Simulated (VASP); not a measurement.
# Electron bands of Mg₂Sn

Mg₂Sn, cubic, space group Fm3̄m (No. 225), a = 6.739 Å. These bands were calculated in VASP with the LDA functional (a plane-wave cutoff of 350 eV and 8 × 8 × 8 k-points). Dots are the computed points. Zero is the Fermi level.

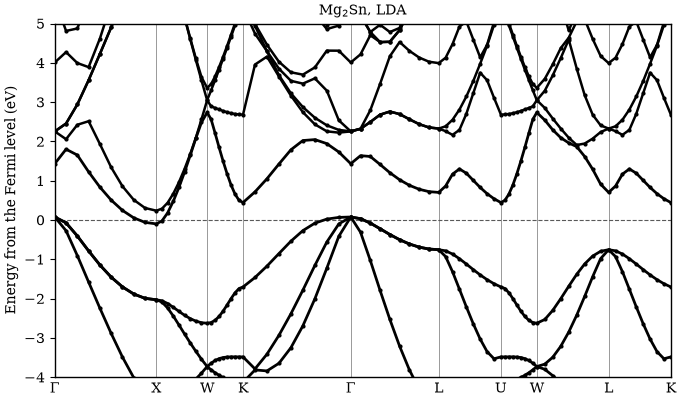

Four bands cross the Fermi level on these lines, so there is no gap. The bands overlap by only 0.18 eV, and LDA tends to make gaps too small, so the real material may have a small gap. The lowest of them runs from −4.76 eV at L to 0.07 eV at Γ. Another, higher up, runs from −3.79 eV between K and Γ (about 11 % of the way from K) to 0.07 eV at Γ. No spin–orbit coupling is included, which for Sn changes the bands noticeably.

Run time: 28 s on 4 MPI ranks of AMD EPYC 7R43 (Zen 3), shared host (VASP, SCF and bands, LDA, Mg2Sn, 3 atoms, k-mesh 8×8×8, cutoff 350 eV).
